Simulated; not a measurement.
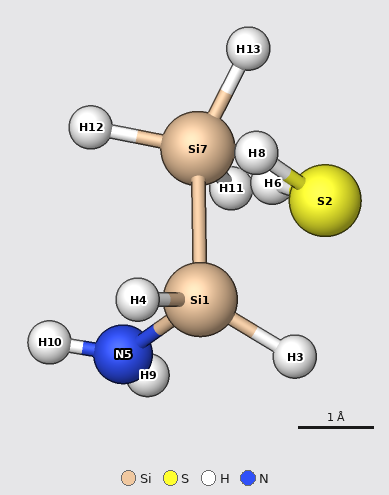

**Figure 1.** The starting structure (ball-and-stick view, seen at an oblique angle; atoms are numbered from 1 in the order of the input).

# Run report: Si2NH9S, geometry relaxation (part 1 of 3)

The run: geometry relaxation of Si2NH9S. Method and program: RKS PBE0-D4/def2-TZVP.

The geometry is a transition state displaced along its imaginary mode. The reaction was set up to form Si1–Si7 and S2–H6 and to break Si1–S2 and H6–Si7 (atoms counted from 1 in the order of the input); sticks are drawn by distance alone. Figures and captions count atoms from 1; the log counts them from 0 in places.

## Input
```yaml
crystal:
  periodic: [false, false, false]
  atoms:
    - {symbol: Si, position_ang: [-0.743419, 0.221475, 0.535241]}
    - {symbol: S, position_ang: [1.076307, -0.208220, 2.450758]}
    - {symbol: H, position_ang: [-1.352947, -0.892551, 1.323958]}
    - {symbol: H, position_ang: [-0.626170, 1.616477, 1.004244]}
    - {symbol: N, position_ang: [-1.811455, 0.404368, -0.779886]}
    - {symbol: H, position_ang: [0.976966, -0.381428, 0.984698]}
    - {symbol: Si, position_ang: [0.985096, -0.535193, -0.984456]}
    - {symbol: H, position_ang: [1.717321, 0.962350, 2.336510]}
    - {symbol: H, position_ang: [-2.212546, -0.396718, -1.243449]}
    - {symbol: H, position_ang: [-1.780657, 1.216023, -1.369880]}
    - {symbol: H, position_ang: [0.278262, -1.655215, -1.620060]}
    - {symbol: H, position_ang: [1.074003, 0.634196, -1.875532]}
    - {symbol: H, position_ang: [2.419240, -0.985565, -0.762246]}
basis:
  gaussian: {orbitals: def2-TZVP}
hamiltonian: {xc: pbe0, dispersion: d4}
relax: {f_tol: 0.005, max_steps: 200}
```

Machine: 8 threads of AMD EPYC, 163 GiB of memory available, shared host.

Launch command:
```bash
dft run in.yaml --threads 8 --pin off --events-out ev --progress --plain --max-ram 19148MiB
```

## What the program printed
```
Functional definition: PBE0
  name "PBE0"
  cite "Adamo & Barone, J. Chem. Phys. 110, 6158 (1999) doi:10.1063/1.478522"
  cite "Perdew, Burke & Ernzerhof, Phys. Rev. Lett. 77, 3865 (1996) doi:10.1103/PhysRevLett.77.3865"
  parent pbe
  parameter a = 0.25
  parameter kappa = 0.804
  parameter beta = 0.06672455060314922
  exchange = (1 - a)*pbe_x(kappa = kappa, mu = beta*pi^2/3) + a*exact_x
  correlation = pbe_c(beta = beta)
1358 factors; their error is unknown
mean field evaluation 1: about -28208.7889 eV, gradient 5.9e1 eV
mean field evaluation 2: about -28194.4357 eV, gradient 9.2e1 eV
mean field evaluation 4: about -28215.3931 eV, gradient 4.8e0 eV
mean field evaluation 8: about -28215.4561 eV, gradient 7.1e-2 eV
mean field evaluation 16: about -28215.5459 eV, gradient 6.9e-5 eV
mean field -28215.54590104 eV, -1036.9021866794 hartree, gradient 6.9e-5 eV, S^2 0.000000; 0 other end points of the search recorded, 0 dependent functions left out
the calculation of the forces begins
reference -28215.54593585 eV, -1036.9021879585 hartree; 30, 30 occupied and 166, 166 virtual orbitals, 1358 factors
relax step   1: F+E_penalty+E_count = -28215.82590588 eV  Δ(F+E_penalty+E_count) = +0.000e0 eV  max|allowed force component| = 1.227e0 eV/Å  Δτ_max = 0.0000 Å  (27 SCF iters, accepted)
these checks for a lower state are left out or cut short: starts, cluster_reference, orbital_swaps, neighbouring_geometries, increment
1358 factors; their error is unknown
mean field -28216.03325321 eV, -1036.9200965412 hartree, gradient 9.4e-6 eV, S^2 0.000000; 0 other end points of the search recorded, 0 dependent functions left out
[... from here on the field's lines of each further geometry are left out, up to the last ...]
relax step   2: F+E_penalty+E_count = -28216.30470606 eV  Δ(F+E_penalty+E_count) = -4.788e-1 eV  max|allowed force component| = 1.666e0 eV/Å  Δτ_max = 0.1949 Å  (30 SCF iters, accepted)
relax step   3: F+E_penalty+E_count = -28216.66258234 eV  Δ(F+E_penalty+E_count) = -3.579e-1 eV  max|allowed force component| = 1.251e0 eV/Å  Δτ_max = 0.1999 Å  (35 SCF iters, accepted)
relax step   4: F+E_penalty+E_count = -28216.86092475 eV  Δ(F+E_penalty+E_count) = -1.983e-1 eV  max|allowed force component| = 6.111e-1 eV/Å  Δτ_max = 0.1949 Å  (30 SCF iters, accepted)
relax step   5: F+E_penalty+E_count = -28216.95938455 eV  Δ(F+E_penalty+E_count) = -9.846e-2 eV  max|allowed force component| = 1.677e-1 eV/Å  Δτ_max = 0.2000 Å  (29 SCF iters, accepted)
relax step   6: F+E_penalty+E_count = -28216.99744024 eV  Δ(F+E_penalty+E_count) = -3.806e-2 eV  max|allowed force component| = 2.039e-1 eV/Å  Δτ_max = 0.2000 Å  (30 SCF iters, accepted)
relax step   7: F+E_penalty+E_count = -28217.02339744 eV  Δ(F+E_penalty+E_count) = -2.596e-2 eV  max|allowed force component| = 1.255e-1 eV/Å  Δτ_max = 0.2000 Å  (29 SCF iters, accepted)
relax step   8: F+E_penalty+E_count = -28217.02992789 eV  Δ(F+E_penalty+E_count) = -6.530e-3 eV  max|allowed force component| = 8.806e-2 eV/Å  Δτ_max = 0.1333 Å  (30 SCF iters, accepted)
relax step   9: F+E_penalty+E_count = -28217.03812579 eV  Δ(F+E_penalty+E_count) = -8.198e-3 eV  max|allowed force component| = 1.171e-1 eV/Å  Δτ_max = 0.2000 Å  (30 SCF iters, accepted)
relax step  10: F+E_penalty+E_count = -28217.04121886 eV  Δ(F+E_penalty+E_count) = -3.093e-3 eV  max|allowed force component| = 3.529e-2 eV/Å  Δτ_max = 0.0840 Å  (29 SCF iters, accepted)
relax step  11: F+E_penalty+E_count = -28217.02124323 eV  Δ(F+E_penalty+E_count) = +1.998e-2 eV  max|allowed force component| = 8.066e-1 eV/Å  Δτ_max = 0.1950 Å  (29 SCF iters, rejected (line search))
relax step  12: F+E_penalty+E_count = -28217.04420615 eV  Δ(F+E_penalty+E_count) = -2.987e-3 eV  max|allowed force component| = 4.152e-2 eV/Å  Δτ_max = 0.0975 Å  (29 SCF iters, accepted)
relax step  13: F+E_penalty+E_count = -28217.04371829 eV  Δ(F+E_penalty+E_count) = +4.879e-4 eV  max|allowed force component| = 2.811e-1 eV/Å  Δτ_max = 0.0988 Å  (30 SCF iters, rejected (line search))
relax step  14: F+E_penalty+E_count = -28217.04529336 eV  Δ(F+E_penalty+E_count) = -1.087e-3 eV  max|allowed force component| = 3.307e-2 eV/Å  Δτ_max = 0.0494 Å  (30 SCF iters, accepted)
relax step  15: F+E_penalty+E_count = -28217.04622128 eV  Δ(F+E_penalty+E_count) = -9.279e-4 eV  max|allowed force component| = 6.109e-2 eV/Å  Δτ_max = 0.0498 Å  (29 SCF iters, accepted)
relax step  16: F+E_penalty+E_count = -28217.04708405 eV  Δ(F+E_penalty+E_count) = -8.628e-4 eV  max|allowed force component| = 1.114e-1 eV/Å  Δτ_max = 0.0731 Å  (29 SCF iters, accepted)
relax step  17: F+E_penalty+E_count = -28217.04881595 eV  Δ(F+E_penalty+E_count) = -1.732e-3 eV  max|allowed force component| = 6.786e-3 eV/Å  Δτ_max = 0.0992 Å  (28 SCF iters, accepted)
relax step  18: F+E_penalty+E_count = -28217.04926457 eV  Δ(F+E_penalty+E_count) = -4.486e-4 eV  max|allowed force component| = 7.657e-3 eV/Å  Δτ_max = 0.0613 Å  (29 SCF iters, accepted)
relax step  19: F+E_penalty+E_count = -28217.04866182 eV  Δ(F+E_penalty+E_count) = +6.028e-4 eV  max|allowed force component| = 1.620e-1 eV/Å  Δτ_max = 0.1139 Å  (29 SCF iters, rejected (line search))
relax step  20: F+E_penalty+E_count = -28217.04931699 eV  Δ(F+E_penalty+E_count) = -5.242e-5 eV  max|allowed force component| = 7.845e-3 eV/Å  Δτ_max = 0.0128 Å  (23 SCF iters, accepted)
relax step  21: F+E_penalty+E_count = -28217.04950609 eV  Δ(F+E_penalty+E_count) = -1.891e-4 eV  max|allowed force component| = 4.984e-2 eV/Å  Δτ_max = 0.0704 Å  (29 SCF iters, accepted)
relax step  22: F+E_penalty+E_count = -28217.04958460 eV  Δ(F+E_penalty+E_count) = -7.851e-5 eV  max|allowed force component| = 2.246e-2 eV/Å  Δτ_max = 0.0131 Å  (30 SCF iters, accepted)
relax step  23: F+E_penalty+E_count = -28217.04969534 eV  Δ(F+E_penalty+E_count) = -1.107e-4 eV  max|allowed force component| = 4.445e-3 eV/Å  Δτ_max = 0.0235 Å  (31 SCF iters, accepted)
relax step  24: F+E_penalty+E_count = -28217.04975790 eV  Δ(F+E_penalty+E_count) = -6.256e-5 eV  max|allowed force component| = 6.456e-3 eV/Å  Δτ_max = 0.0216 Å  (31 SCF iters, accepted)
relax step  25: F+E_penalty+E_count = -28217.04979037 eV  Δ(F+E_penalty+E_count) = -3.247e-5 eV  max|allowed force component| = 3.324e-2 eV/Å  Δτ_max = 0.0458 Å  (29 SCF iters, accepted)
relax step  26: F+E_penalty+E_count = -28217.04984223 eV  Δ(F+E_penalty+E_count) = -5.186e-5 eV  max|allowed force component| = 1.607e-2 eV/Å  Δτ_max = 0.0101 Å  (32 SCF iters, accepted)
relax step  27: F+E_penalty+E_count = -28217.04990006 eV  Δ(F+E_penalty+E_count) = -5.783e-5 eV  max|allowed force component| = 5.407e-3 eV/Å  Δτ_max = 0.0127 Å  (32 SCF iters, accepted)
relax step  28: F+E_penalty+E_count = -28217.05000572 eV  Δ(F+E_penalty+E_count) = -1.057e-4 eV  max|allowed force component| = 3.282e-2 eV/Å  Δτ_max = 0.0500 Å  (29 SCF iters, accepted)
relax step  29: F+E_penalty+E_count = -28217.05000996 eV  Δ(F+E_penalty+E_count) = -4.241e-6 eV  max|allowed force component| = 6.285e-2 eV/Å  Δτ_max = 0.0417 Å  (29 SCF iters, accepted)
relax step  30: F+E_penalty+E_count = -28217.05011088 eV  Δ(F+E_penalty+E_count) = -1.009e-4 eV  max|allowed force component| = 3.709e-2 eV/Å  Δτ_max = 0.0119 Å  (32 SCF iters, accepted)
relax step  31: F+E_penalty+E_count = -28217.05016789 eV  Δ(F+E_penalty+E_count) = -5.700e-5 eV  max|allowed force component| = 6.647e-3 eV/Å  Δτ_max = 0.0090 Å  (31 SCF iters, accepted)
relax step  32: F+E_penalty+E_count = -28217.05023580 eV  Δ(F+E_penalty+E_count) = -6.792e-5 eV  max|allowed force component| = 1.038e-2 eV/Å  Δτ_max = 0.0259 Å  (30 SCF iters, accepted)
relax step  33: F+E_penalty+E_count = -28217.04933210 eV  Δ(F+E_penalty+E_count) = +9.037e-4 eV  max|allowed force component| = 1.848e-1 eV/Å  Δτ_max = 0.0999 Å  (28 SCF iters, rejected (line search))
relax step  34: F+E_penalty+E_count = -28217.04930915 eV  Δ(F+E_penalty+E_count) = +9.267e-4 eV  max|allowed force component| = 9.748e-2 eV/Å  Δτ_max = 0.0088 Å  (31 SCF iters, rejected (line search))
relax step  35: F+E_penalty+E_count = -28217.05025213 eV  Δ(F+E_penalty+E_count) = -1.633e-5 eV  max|allowed force component| = 2.896e-3 eV/Å  Δτ_max = 0.0043 Å  (23 SCF iters, accepted)
relax step  36: F+E_penalty+E_count = -28217.05031420 eV  Δ(F+E_penalty+E_count) = -6.207e-5 eV  max|allowed force component| = 8.004e-3 eV/Å  Δτ_max = 0.0280 Å  (29 SCF iters, accepted)
relax step  37: F+E_penalty+E_count = -28217.04951831 eV  Δ(F+E_penalty+E_count) = +7.959e-4 eV  max|allowed force component| = 1.868e-1 eV/Å  Δτ_max = 0.0936 Å  (28 SCF iters, rejected (line search))
relax step  38: F+E_penalty+E_count = -28217.05004323 eV  Δ(F+E_penalty+E_count) = +2.710e-4 eV  max|allowed force component| = 8.945e-2 eV/Å  Δτ_max = 0.0049 Å  (24 SCF iters, rejected (line search))
relax step  39: F+E_penalty+E_count = -28217.05032435 eV  Δ(F+E_penalty+E_count) = -1.015e-5 eV  max|allowed force component| = 1.916e-3 eV/Å  Δτ_max = 0.0024 Å  (22 SCF iters, accepted)
relax step  40: F+E_penalty+E_count = -28217.05037412 eV  Δ(F+E_penalty+E_count) = -4.977e-5 eV  max|allowed force component| = 5.354e-3 eV/Å  Δτ_max = 0.0226 Å  (29 SCF iters, accepted)
relax step  41: F+E_penalty+E_count = -28217.04915822 eV  Δ(F+E_penalty+E_count) = +1.216e-3 eV  max|allowed force component| = 2.147e-1 eV/Å  Δτ_max = 0.1114 Å  (29 SCF iters, rejected (line search))
relax step  42: F+E_penalty+E_count = -28217.05004862 eV  Δ(F+E_penalty+E_count) = +3.255e-4 eV  max|allowed force component| = 8.006e-2 eV/Å  Δτ_max = 0.0044 Å  (32 SCF iters, rejected (line search))
the calculation of the forces begins
reference -28216.81545497 eV, -1036.9488419255 hartree; 30, 30 occupied and 166, 166 virtual orbitals, 1358 factors
relax step  43: F+E_penalty+E_count = -28217.05038067 eV  Δ(F+E_penalty+E_count) = -6.557e-6 eV  max|allowed force component| = 1.154e-3 eV/Å  Δτ_max = 0.0022 Å  (22 SCF iters, accepted)
1358 factors; their error is unknown
mean field evaluation 320: about -28216.8154 eV, gradient 1.7e-2 eV
```

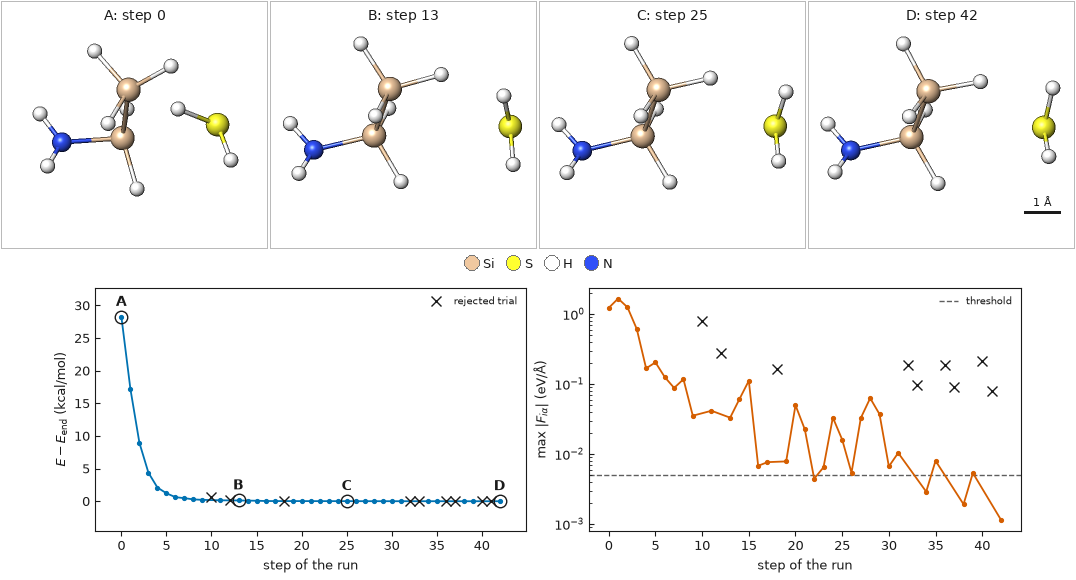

**Figure 2.** Frames of the relaxation (ball-and-stick view, seen at a tilt) above the curves, on which the letters mark them (the first geometry is step 0 here and step 1 in the log).

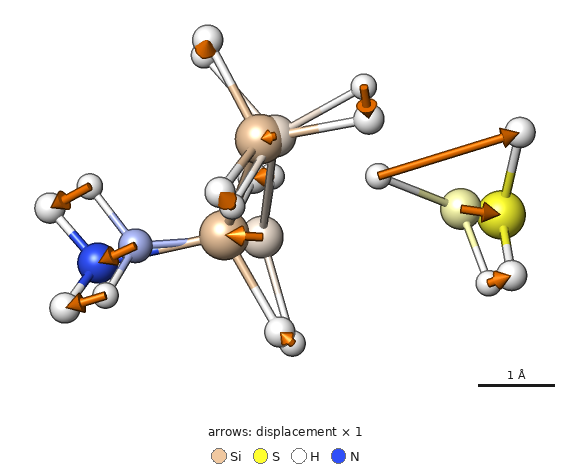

**Figure 3.** Start (faint) and end (solid) with the displacements as orange arrows, at true length (ball-and-stick view, seen at a tilt). The two geometries are laid on each other by the best rigid fit. The energy falls by 28.2 kcal/mol in 42 geometry steps. Largest force component: 1.2 eV/Å at the start, 0.0012 eV/Å at the end. The line search rejected the trial steps at points 10, 12, 18, 32, 33, 36, 37, 40 and more (counted from 0) and went back. H6 moves most after the best rigid fit: 1.99 Å. Largest moves by element: H 1.99 Å, N 0.59 Å, S 0.55 Å, Si 0.53 Å. Among the contacts that change: S2–H6 1.480 → 1.341 Å, Si1–Si7 2.423 → 2.354 Å, Si7–H13 1.520 → 1.490 Å, Si1–N5 1.704 → 1.731 Å. Among the angles that change: N5–Si1–Si7 89.8° → 112.6°, Si1–Si7–H13 132.4° → 115.2°, H3–Si1–H4 124.7° → 110.6°. (Atoms are counted from 1 in the order of the input.)

```
mean field -28216.81541657 eV, -1036.9488405145 hartree, gradient 1.1e-5 eV, S^2 0.000000; 1 other end points of the search recorded, 0 dependent functions left out
the calculation of the forces begins
reference -28216.81545497 eV, -1036.9488419255 hartree; 30, 30 occupied and 166, 166 virtual orbitals, 1358 factors
Total energy: -28217.05041907 eV, -1036.9574766971 hartree
Atom 0 at    -0.980599     0.236110     0.056412 Å, force     0.001154     0.000276     0.000427 eV/Å
Atom 1 at     1.383185    -0.132067     2.902979 Å, force    -0.000041     0.001135     0.000054 eV/Å
Atom 2 at    -1.383957    -0.819761     1.019648 Å, force    -0.000218    -0.000231     0.000122 eV/Å
Atom 3 at    -0.656069     1.499596     0.770977 Å, force    -0.000263    -0.000088    -0.000152 eV/Å
Atom 4 at    -2.353052     0.547671    -0.951077 Å, force    -0.001093    -0.000084    -0.000684 eV/Å
Atom 5 at     2.267322    -0.987038     2.367393 Å, force    -0.000337    -0.001019     0.000015 eV/Å
Atom 6 at     0.900961    -0.468692    -1.170449 Å, force     0.000045     0.000145     0.000262 eV/Å
Atom 7 at     2.043925     0.932588     2.424109 Å, force     0.000433    -0.000411    -0.000458 eV/Å
Atom 8 at    -2.853820    -0.234196    -1.343536 Å, force     0.000088     0.000131    -0.000180 eV/Å
Atom 9 at    -2.315580     1.306413    -1.613740 Å, force     0.000214    -0.000418     0.000503 eV/Å
Atom 10 at     0.604357    -1.760006    -1.855632 Å, force     0.000122     0.000054     0.000085 eV/Å
Atom 11 at     1.198031     0.534754    -2.234336 Å, force     0.000044     0.000240    -0.000088 eV/Å
Atom 12 at     2.145297    -0.655374    -0.372848 Å, force    -0.000149     0.000270     0.000094 eV/Å
Dipole moment:     0.043308     0.031567    -0.244627 e Å
```

## Trajectory as extended XYZ (Å, eV, eV/Å), 43 frames, from step=1 to step=43
```
13
Properties=species:S:1:pos:R:3:forces:R:3 step=1 energy=-28215.82591
Si   -0.7434    0.2215    0.5352   -0.3291  -0.2220  -0.4368
S     1.0763   -0.2082    2.4508    0.4077  -0.2704   0.4469
H    -1.3529   -0.8926    1.3240    0.2021   0.2472  -0.0880
H    -0.6262    1.6165    1.0042    0.1527  -0.0623   0.1486
N    -1.8115    0.4044   -0.7799   -0.7602  -0.0563  -0.4466
H     0.9770   -0.3814    0.9847    0.5232   0.1153   1.2267
Si    0.9851   -0.5352   -0.9845    0.4531  -0.0556  -0.1686
H     1.7173    0.9624    2.3365    0.0833   0.0285  -0.0982
H    -2.2125   -0.3967   -1.2434   -0.0321   0.1343  -0.0490
H    -1.7807    1.2160   -1.3699   -0.0767   0.0711  -0.1371
H     0.2783   -1.6552   -1.6201   -0.1422  -0.2452  -0.2832
H     1.0740    0.6342   -1.8755   -0.0370   0.1853  -0.2853
H     2.4192   -0.9856   -0.7622   -0.4448   0.1300   0.1706
13
Properties=species:S:1:pos:R:3:forces:R:3 step=2 energy=-28216.30471
Si   -0.7477    0.2003    0.4484   -0.3726  -0.0191  -0.7888
S     1.1592   -0.2034    2.6206    0.2624  -0.0515  -1.0158
H    -1.3197   -0.8923    1.2737    0.1525   0.1281   0.1026
H    -0.5756    1.5720    0.9778    0.1003  -0.1309   0.1587
N    -1.9031    0.4208   -0.8082   -0.4015   0.0430  -0.1346
H     1.0456   -0.3665    1.1665    0.4119  -0.0436   1.6657
Si    0.9837   -0.5392   -1.0406    0.1158   0.0254   0.2170
H     1.7812    0.9685    2.4012    0.0178  -0.0410   0.1541
H    -2.3084   -0.3707   -1.2813   -0.0347   0.0396  -0.0381
H    -1.8733    1.2334   -1.4002   -0.0367   0.0224  -0.0593
H     0.2989   -1.6711   -1.7095    0.0051  -0.0852  -0.1417
H     1.0769    0.6227   -1.9589    0.0418   0.0199  -0.1407
H     2.3824   -0.9745   -0.6897   -0.2621   0.0928   0.0209
13
Properties=species:S:1:pos:R:3:forces:R:3 step=3 energy=-28216.66258
Si   -0.7666    0.1641    0.3016   -1.2514   0.6129  -0.2961
S     1.2722   -0.2059    2.7151    0.2062   0.1187  -0.3932
H    -1.2575   -0.8967    1.2104    0.0344   0.0327   0.0894
H    -0.4826    1.4849    0.9342   -0.1052  -0.1877  -0.0110
N    -2.0612    0.4552   -0.8423    0.3527  -0.0132   0.3888
H     1.1057   -0.3395    1.3553    0.2719  -0.2668   0.7137
Si    0.9771   -0.5327   -1.0181    0.5047  -0.3546  -0.8458
H     1.8751    0.9687    2.4663    0.0419   0.0167   0.2494
H    -2.4723   -0.3186   -1.3360   -0.0363  -0.1058  -0.0351
H    -2.0293    1.2701   -1.4333    0.0390   0.0377  -0.0062
H     0.3765   -1.6747   -1.7753    0.0889  -0.0155   0.0418
H     1.1142    0.5769   -2.0085    0.1047   0.0023   0.0438
H     2.3487   -0.9519   -0.5695   -0.2517   0.1225   0.0606
13
Properties=species:S:1:pos:R:3:forces:R:3 step=4 energy=-28216.86093
Si   -0.8143    0.1842    0.2570   -0.6111   0.2651  -0.2819
S     1.3912   -0.2198    2.8076    0.1737   0.2417   0.0249
H    -1.2718   -0.8608    1.2036    0.0123   0.0105   0.0445
H    -0.5333    1.4860    0.9255   -0.0229  -0.1275  -0.0303
N    -2.1145    0.4673   -0.8706    0.1836   0.0376   0.2631
H     1.2280   -0.4156    1.4865    0.1087  -0.2180   0.0652
Si    0.9515   -0.5373   -1.0830    0.2217  -0.1254  -0.2842
H     1.9075    0.9960    2.5446   -0.0138  -0.0836   0.1904
H    -2.5067   -0.3151   -1.3680   -0.0368  -0.0741  -0.0207
H    -2.0646    1.2721   -1.4755    0.0108   0.0211   0.0038
H     0.3913   -1.7088   -1.8284    0.0948   0.0689   0.0213
H     1.1412    0.5794   -2.0590    0.0593  -0.0835   0.0123
H     2.2945   -0.9275   -0.5406   -0.1803   0.0672  -0.0085
```

Run time: the PBE0-D4/def2-TZVP run behind this (13 atoms in its input) took 75 s (wall time) on 8 threads of AMD EPYC 7R43. The machine was shared, so the time is rough. The program was a development build.
